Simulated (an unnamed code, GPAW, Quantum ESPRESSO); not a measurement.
# Bilayer T-ZrS2: surface electronic structure, part 5 of 8

Aim: the bands that angle-resolved photoemission would see on bilayer T-ZrS2, and the vacuum level.

unnamed code, Quantum ESPRESSO 7.5 and GPAW 26.7.0; DFT, PBEsol, plane-wave PAW, default files, scalar-relativistic (the session's first sound run).

So far. Step 4 (Layer-resolved bands, DOS and potential): The largest force component on a free atom is 0.082 eV/Å. The relaxation held a dispersion term that this run leaves out, so the two needn't agree; the term doesn't enter the levels.

## Step 8: Quantum ESPRESSO: bands

Level of this step: DFT, PBEsol, plane waves, ultrasoft GBRV pseudopotentials, scalar-relativistic (Quantum ESPRESSO).

The bands are solved at chosen points on the fixed potential, and their plane-wave coefficients give each state's share by layer.

File bands.in:

```
&control
  calculation = 'bands'
  prefix = 'pes'
  outdir = './tmp'
  pseudo_dir = './pp'
  verbosity = 'high'
/
&system
  ibrav = 0
  nat = 6
  ntyp = 2
  ecutwfc = 40.0
  ecutrho = 200.0
  occupations = 'smearing'
  nbnd = 33
  smearing = 'fd'
  degauss = 0.00147
/
&electrons
  conv_thr = 6e-09
  mixing_beta = 0.3
  electron_maxstep = 120
  mixing_mode = 'local-TF'
  diago_full_acc = .true.
/
ATOMIC_SPECIES
S 32.0600 s_pbesol_v1.4.uspp.F.UPF
Zr 91.2240 zr_pbesol_v1.uspp.F.UPF
CELL_PARAMETERS angstrom
 3.629999041 -0.000000000 0.000000000
 -1.814999520 3.143671385 0.000000000
 0.000000000 0.000000000 23.765640000
ATOMIC_POSITIONS crystal
S 0.333333333 0.666666667 0.677561334
Zr -0.000000000 0.000000000 0.616845798
S 0.666666667 0.333333333 0.556129141
S 0.333333333 0.666666667 0.443870859
Zr 0.000000000 -0.000000000 0.383154202
S 0.666666667 0.333333333 0.322438666
K_POINTS crystal
48
 0.33333333 0.33333333 0.00000000 1
 0.31666667 0.31666667 0.00000000 1
 0.30000000 0.30000000 0.00000000 1
 0.28333333 0.28333333 0.00000000 1
 0.26666667 0.26666667 0.00000000 1
 0.25000000 0.25000000 0.00000000 1
 ! [... 40 more points ...]
 0.36666667 0.26666667 0.00000000 1
 0.35000000 0.30000000 0.00000000 1
```

The run is started by

```sh
OMP_NUM_THREADS=1 mpirun -n 8 pw.x -nk 8 -in bands.in > bands.out
```

Output:

```text
[banner, memory and clock lines left out]
Program PWSCF v.7.5 starts

          URL

     Atomic positions and unit cell read from directory:
     ./tmp/pes.save/

     Message from routine setup:
     using ibrav=0 with symmetry is DISCOURAGED, use correct ibrav instead

     G-vector sticks info

     bravais-lattice index     =            0
     lattice parameter (alat)  =       6.8597  a.u.
     unit-cell volume          =    1830.1630 (a.u.)^3
     number of atoms/cell      =            6
     number of atomic types    =            2
     number of electrons       =        48.00
     number of Kohn-Sham states=           33
     kinetic-energy cutoff     =      40.0000  Ry
     charge density cutoff     =     200.0000  Ry
     Exchange-correlation= SLA  PW   PSX  PSC
                           (   1   4  10   8   0   0   0)

     celldm(1)=   6.859704  celldm(2)=   0.000000  celldm(3)=   0.000000
     celldm(4)=   0.000000  celldm(5)=   0.000000  celldm(6)=   0.000000

     crystal axes: (cart. coord. in units of alat)
               a(1) = (   1.000000  -0.000000   0.000000 )
               a(2) = (  -0.500000   0.866025   0.000000 )
               a(3) = (   0.000000   0.000000   6.547010 )

     reciprocal axes: (cart. coord. in units 2 pi/alat)
               b(1) = (  1.000000  0.577350 -0.000000 )
               b(2) = (  0.000000  1.154701 -0.000000 )
               b(3) = ( -0.000000 -0.000000  0.152741 )

     PseudoPot. # 1 for S  read from file:
     ./pp/s_pbesol_v1.4.uspp.F.UPF
     Pseudo is Ultrasoft + core correction, Zval =  6.0
     Generated by new atomic code, or converted to UPF format
     Using radial grid of  907 points,  6 beta functions with:
                l(1) =   0
                l(2) =   0
                l(3) =   1
                l(4) =   1
                l(5) =   2
                l(6) =   2
     Q(r) pseudized with  8 coefficients,  rinner =    1.300   1.300   1.300
                                                       1.300   1.300

     PseudoPot. # 2 for Zr read from file:
     ./pp/zr_pbesol_v1.uspp.F.UPF
     Pseudo is Ultrasoft + core correction, Zval = 12.0
     Generated by new atomic code, or converted to UPF format
     Using radial grid of  887 points,  6 beta functions with:
                l(1) =   0
                l(2) =   0
                l(3) =   1
                l(4) =   1
                l(5) =   2
                l(6) =   2
     Q(r) pseudized with  6 coefficients,  rinner =    1.200   1.200   1.200
                                                       1.200   1.200

     atomic species   valence    mass     pseudopotential
     S                 6.00    32.06000     S ( 1.00)
     Zr               12.00    91.22400     Zr( 1.00)

     12 Sym. Ops., with inversion, found

                                    s                        frac. trans.

      isym =  1     identity

 cryst.   s( 1) = (     1          0          0      )
                  (     0          1          0      )
                  (     0          0          1      )

 cart.    s( 1) = (  1.0000000 -0.0000000  0.0000000 )
                  (  0.0000000  1.0000000  0.0000000 )
                  (  0.0000000  0.0000000  1.0000000 )

      isym =  2     180 deg rotation - cart. axis [1,0,0]

 cryst.   s( 2) = (     1          0          0      )
                  (    -1         -1          0      )
                  (     0          0         -1      )

 cart.    s( 2) = (  1.0000000 -0.0000000  0.0000000 )
                  (  0.0000000 -1.0000000  0.0000000 )
                  (  0.0000000  0.0000000 -1.0000000 )

      isym =  3     120 deg rotation - cryst. axis [0,0,1]

 cryst.   s( 3) = (     0          1          0      )
                  (    -1         -1          0      )
                  (     0          0          1      )

 cart.    s( 3) = ( -0.5000000 -0.8660254  0.0000000 )
                  (  0.8660254 -0.5000000  0.0000000 )
                  (  0.0000000  0.0000000  1.0000000 )

      isym =  4     120 deg rotation - cryst. axis [0,0,-1]

 cryst.   s( 4) = (    -1         -1          0      )
                  (     1          0          0      )
                  (     0          0          1      )

 cart.    s( 4) = ( -0.5000000  0.8660254  0.0000000 )
                  ( -0.8660254 -0.5000000  0.0000000 )
                  (  0.0000000  0.0000000  1.0000000 )

      isym =  5     180 deg rotation - cryst. axis [0,1,0]

 cryst.   s( 5) = (    -1         -1          0      )
[...]
cart.    s( 5) = ( -0.5000000 -0.8660254  0.0000000 )
[...]
isym =  6     180 deg rotation - cryst. axis [1,1,0]

 cryst.   s( 6) = (     0          1          0      )
[...]
cart.    s( 6) = ( -0.5000000  0.8660254  0.0000000 )
[...]
isym =  7     inversion

 cryst.   s( 7) = (    -1          0          0      )
[...]
cart.    s( 7) = ( -1.0000000  0.0000000  0.0000000 )
[...]
isym =  8     inv. 180 deg rotation - cart. axis [1,0,0]

 cryst.   s( 8) = (    -1          0          0      )
[...]
cart.    s( 8) = ( -1.0000000  0.0000000  0.0000000 )
[...]
isym =  9     inv. 120 deg rotation - cryst. axis [0,0,1]

 cryst.   s( 9) = (     0         -1          0      )
[...]
cart.    s( 9) = (  0.5000000  0.8660254  0.0000000 )
[...]
isym = 10     inv. 120 deg rotation - cryst. axis [0,0,-1]

 cryst.   s(10) = (     1          1          0      )
[...]
cart.    s(10) = (  0.5000000 -0.8660254  0.0000000 )
[...]
isym = 11     inv. 180 deg rotation - cryst. axis [0,1,0]

 cryst.   s(11) = (     1          1          0      )
                  (     0         -1          0      )
                  (     0          0          1      )

 cart.    s(11) = (  0.5000000  0.8660254  0.0000000 )
                  (  0.8660254 -0.5000000  0.0000000 )
                  (  0.0000000  0.0000000  1.0000000 )

      isym = 12     inv. 180 deg rotation - cryst. axis [1,1,0]

 cryst.   s(12) = (     0         -1          0      )
                  (    -1          0          0      )
                  (     0          0          1      )

 cart.    s(12) = (  0.5000000 -0.8660254  0.0000000 )
                  ( -0.8660254 -0.5000000  0.0000000 )
                  (  0.0000000  0.0000000  1.0000000 )

   Cartesian axes

     site n.     atom                  positions (alat units)
         1        S      tau(   1) = (  -0.0000000   0.5773503   4.4360008  )
[...]
4        S      tau(   4) = (  0.3333333  0.6666667  0.4438709  )
         5        Zr     tau(   5) = (  0.0000000  0.0000000  0.3831542  )
         6        S      tau(   6) = (  0.6666667  0.3333333  0.3224387  )

     number of k points=    48  Fermi-Dirac smearing, width (Ry)=  0.0015
                       cart. coord. in units 2pi/alat
        k(    1) = (   0.3333333   0.5773503   0.0000000), wk =   0.0416667
        k(    2) = (   0.3166667   0.5484828   0.0000000), wk =   0.0416667
        k(    3) = (   0.3000000   0.5196152   0.0000000), wk =   0.0416667
        k(    4) = (   0.2833333   0.4907477   0.0000000), wk =   0.0416667
        k(    5) = (   0.2666667   0.4618802   0.0000000), wk =   0.0416667
        k(    6) = (   0.2500000   0.4330127   0.0000000), wk =   0.0416667
        k(    7) = (   0.2333333   0.4041452   0.0000000), wk =   0.0416667
        k(    8) = (   0.2166667   0.3752777   0.0000000), wk =   0.0416667
        k(    9) = (   0.2000000   0.3464102   0.0000000), wk =   0.0416667
        k(   10) = (   0.1833333   0.3175426   0.0000000), wk =   0.0416667
        k(   11) = (   0.1666667   0.2886751   0.0000000), wk =   0.0416667
        k(   12) = (   0.1500000   0.2598076   0.0000000), wk =   0.0416667
        k(   13) = (   0.1333333   0.2309401   0.0000000), wk =   0.0416667
        k(   14) = (   0.1166667   0.2020726   0.0000000), wk =   0.0416667
        k(   15) = (   0.1000000   0.1732051   0.0000000), wk =   0.0416667
        k(   16) = (   0.0833333   0.1443376   0.0000000), wk =   0.0416667
[...]
cryst. coord.
[...]
k(   41) = (   0.4666667   0.0666667   0.0000000), wk =   0.0416667
        k(   42) = (   0.4500000   0.1000000   0.0000000), wk =   0.0416667
        k(   43) = (   0.4333333   0.1333333   0.0000000), wk =   0.0416667
        k(   44) = (   0.4166667   0.1666667   0.0000000), wk =   0.0416667
        k(   45) = (   0.4000000   0.2000000   0.0000000), wk =   0.0416667
        k(   46) = (   0.3833333   0.2333333   0.0000000), wk =   0.0416667
        k(   47) = (   0.3666667   0.2666667   0.0000000), wk =   0.0416667
        k(   48) = (   0.3500000   0.3000000   0.0000000), wk =   0.0416667

     Dense  grid:    87575 G-vectors     FFT dimensions: (  32,  32, 216)

     Smooth grid:    62575 G-vectors     FFT dimensions: (  27,  27, 192)

     The potential is recalculated from file :
     ./tmp/pes.save/charge-density

     negative rho (up, down):  1.242E-01 0.000E+00
     Starting wfcs are   42 randomized atomic wfcs

     Band Structure Calculation
     Davidson diagonalization with overlap

     Computing kpt #:     1  of     6 on this pool

     Computing kpt #:     2  of     6 on this pool

     Computing kpt #:     3  of     6 on this pool

     Computing kpt #:     4  of     6 on this pool

     Computing kpt #:     5  of     6 on this pool

     Computing kpt #:     6  of     6 on this pool

     ethr =  1.25E-11,  avg # of iterations = 63.0

     End of band structure calculation

          k = 0.3333 0.5774 0.0000 (  7821 PWs)   bands (ev):

   -48.3536 -48.3536 -26.5385 -26.5385 -26.5382 -26.5382 -26.4260 -26.4257
   -11.0649 -11.0649 -10.9789 -10.9789  -3.3031  -3.3031  -3.1570  -3.0493
    -3.0493  -2.7935  -1.6780  -1.6780  -1.5777  -1.4619  -1.4619  -1.1063
     2.6386   2.7287   3.3567   3.3567   3.5898   3.5898   5.5872   5.5872
     6.0146

          k = 0.3167 0.5485 0.0000 (  7829 PWs)   bands (ev):

   -48.3537 -48.3537 -26.5530 -26.5529 -26.5222 -26.5221 -26.4263 -26.4259
   -11.0951 -11.0560 -10.9744 -10.9733  -3.3580  -3.3315  -3.1979  -3.0615
    -2.9451  -2.7158  -1.6985  -1.6895  -1.6529  -1.4450  -1.3885  -1.0935
     2.6304   2.7011   3.2661   3.4782   3.5322   3.6455   5.4506   5.7501
     5.8271

          k = 0.3000 0.5196 0.0000 (  7823 PWs)   bands (ev):

   -48.3540 -48.3540 -26.5644 -26.5642 -26.5058 -26.5057 -26.4271 -26.4268
   -11.1332 -11.0618 -10.9755 -10.9639  -3.4410  -3.4055  -3.2181  -3.0553
    -2.7942  -2.5646  -1.7784  -1.7369  -1.6980  -1.4417  -1.2642  -1.0547
     2.6112   2.6504   3.1773   3.4624   3.6247   3.7030   5.3388   5.6448
     5.9490

          k = 0.2833 0.4907 0.0000 (  7827 PWs)   bands (ev):

   -48.3546 -48.3546 -26.5720 -26.5719 -26.4894 -26.4893 -26.4286 -26.4282
   -11.1733 -11.0705 -10.9894 -10.9643  -3.4983  -3.4720  -3.2295  -3.0293
    -2.6461  -2.4010  -1.8603  -1.7817  -1.7480  -1.4527  -1.1307  -0.9936
     2.5820   2.6029   3.0927   3.3852   3.7566   3.7581   5.2505   5.4953
     6.1480

          k = 0.2667 0.4619 0.0000 (  7833 PWs)   bands (ev):

[...]
6.3294

          k = 0.2500 0.4330 0.0000 (  7831 PWs)   bands (ev):

[...]
6.3919

          k = 0.2333 0.4041 0.0000 (  7827 PWs)   bands (ev):

[...]
6.2381

          k = 0.2167 0.3753 0.0000 (  7833 PWs)   bands (ev):

[...]
6.0299

          k = 0.2000 0.3464 0.0000 (  7823 PWs)   bands (ev):

[...]
5.7923

          k = 0.1833 0.3175 0.0000 (  7835 PWs)   bands (ev):

[...]
5.5503

          k = 0.1667 0.2887 0.0000 (  7823 PWs)   bands (ev):

[...]
5.3308

          k = 0.1500 0.2598 0.0000 (  7797 PWs)   bands (ev):

[...]
5.1753

          k = 0.1333 0.2309 0.0000 (  7783 PWs)   bands (ev):

[...]
5.1768

          k = 0.1167 0.2021 0.0000 (  7785 PWs)   bands (ev):

[...]
5.1882

          k = 0.1000 0.1732 0.0000 (  7759 PWs)   bands (ev):

[...]
5.2559

          k = 0.0833 0.1443 0.0000 (  7763 PWs)   bands (ev):

[...]
5.3257

[...]
k = 0.4667 0.3464 0.0000 (  7844 PWs)   bands (ev):

[...]
6.3149

          k = 0.4500 0.3753 0.0000 (  7837 PWs)   bands (ev):

[...]
6.4015

          k = 0.4333 0.4041 0.0000 (  7827 PWs)   bands (ev):

[...]
6.3952

          k = 0.4167 0.4330 0.0000 (  7829 PWs)   bands (ev):

[...]
6.3225

          k = 0.4000 0.4619 0.0000 (  7845 PWs)   bands (ev):

[...]
6.2086

          k = 0.3833 0.4907 0.0000 (  7829 PWs)   bands (ev):

[...]
6.0667

          k = 0.3667 0.5196 0.0000 (  7825 PWs)   bands (ev):

   -48.3539 -48.3539 -26.5689 -26.5688 -26.5025 -26.5024 -26.4269 -26.4265
   -11.1433 -11.0883 -10.9529 -10.9378  -3.4878  -3.4804  -3.1941  -3.0636
    -2.7224  -2.5248  -1.7670  -1.7225  -1.6971  -1.5188  -1.2035  -1.0779
     2.5563   2.5732   3.3705   3.5151   3.5599   3.6565   5.3941   5.6449
     5.9085

          k = 0.3500 0.5485 0.0000 (  7823 PWs)   bands (ev):

   -48.3537 -48.3537 -26.5540 -26.5539 -26.5213 -26.5212 -26.4263 -26.4259
   -11.0968 -11.0615 -10.9703 -10.9687  -3.3617  -3.3507  -3.1959  -3.0648
    -2.9281  -2.7077  -1.7014  -1.6787  -1.6496  -1.4896  -1.3536  -1.0967
     2.6251   2.6846   3.3160   3.4442   3.5522   3.6317   5.4635   5.7393
     5.8250

     XML data file, pseudopotentials, collected wavefunctions

```

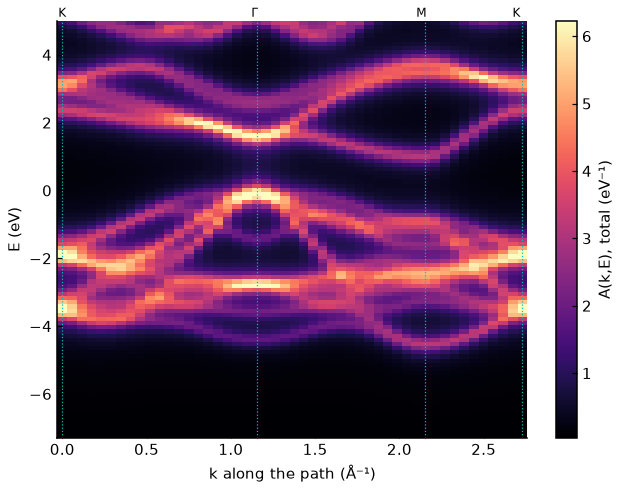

A(k,E), total over k along the path and E. Zero: valence-band maximum.

Peaks of A(k,E) at the labelled points: for each region the eleven nearest the zero at most, each over 6 % of that point's highest, and the highest may be left out; weight and spread sum the levels within three half widths or 0.3 eV, so near peaks share levels. Peaks of the spectral function, the first 40 of 56 rows:

| point | weight on | E (eV) | A (1/eV) | weight near the peak | rms spread of levels (eV) |
| --- | --- | --- | --- | --- | --- |
| K | total | -3.45 | 6.695 | 6 | 0.175 |
| K | total | -1.89 | 6.95 | 6 | 0.195 |
| K | total | 2.37 | 3.493 | 2 | 0.045 |
| K | total | 3.09 | 5.024 | 4 | 0.117 |
| K | top | -3.39 | 2.161 | 1.729 | 0.153 |
| K | top | -1.93 | 2.276 | 1.878 | 0.18 |
| K | top | 2.37 | 1.343 | 0.77 | 0.045 |
| K | top | 3.09 | 1.951 | 1.555 | 0.117 |
| K | middle | -3.59 | 3.217 | 2.543 | 0.174 |
| K | middle | -1.85 | 2.47 | 2.244 | 0.208 |
| K | middle | 2.37 | 0.806 | 0.46 | 0.045 |
| K | middle | 3.11 | 1.123 | 0.889 | 0.117 |
| Γ | total | -4.39 | 1.813 | 1 | 0 |
| Γ | total | -3.57 | 2.099 | 1 | 0 |
| Γ | total | -2.75 | 6.499 | 4 | 0.021 |
| Γ | total | -1.43 | 1.972 | 1 | 0 |
| Γ | total | -0.09 | 6.855 | 5 | 0.094 |
| Γ | total | 1.59 | 6.576 | 4 | 0.018 |
| Γ | total | 2.57 | 2.8 | 2 | 0.109 |
| Γ | top | -4.39 | 0.589 | 0.319 | 0 |
| Γ | top | -3.57 | 0.813 | 0.402 | 0 |
| Γ | top | -2.75 | 2.281 | 1.403 | 0.021 |
| Γ | top | -1.43 | 0.68 | 0.349 | 0 |
| Γ | top | -0.11 | 1.957 | 1.423 | 0.095 |
| Γ | top | 1.59 | 2.698 | 1.659 | 0.018 |
| Γ | top | 2.53 | 0.927 | 0.633 | 0.108 |
| Γ | middle | -4.39 | 0.636 | 0.363 | 0 |
| Γ | middle | -3.57 | 0.472 | 0.196 | 0 |
| Γ | middle | -2.75 | 1.936 | 1.194 | 0.021 |
| Γ | middle | -1.43 | 0.612 | 0.301 | 0 |
| Γ | middle | -0.09 | 2.944 | 2.154 | 0.091 |
| Γ | middle | 1.59 | 1.18 | 0.683 | 0.018 |
| Γ | middle | 2.65 | 0.992 | 0.734 | 0.107 |
| M | total | -4.53 | 3.19 | 2 | 0.043 |
| M | total | -3.25 | 2.379 | 2 | 0.235 |
| M | total | -2.47 | 5.366 | 5 | 0.198 |
| M | total | -1.61 | 2.552 | 2 | 0.24 |
| M | total | -0.89 | 4.095 | 3 | 0.124 |
| M | total | 1.01 | 3.158 | 2 | 0.046 |
| M | total | 3.47 | 4.194 | 4 | 0.163 |

Levels are drawn here with a half width of 0.2 eV, so heights of A(k,E) don't compare between steps with other widths.

(Part 5 of 8 ends here.)

[Logs are printed without paths, hosts, clocks, repeated set-up lines and the standing remarks that a program may print on its own settings, such as how far it seeks lower states.]

[Hosts, paths, dates, database ids (printed as entryN), source tags and the programs' standing remarks are cut or masked in the printed files.]

[Maps of the electrostatic potential energy from the unnamed code leave out the sawtooth potential of an applied field or a dipole correction, so their vacuum need not be flat; work functions include it.]
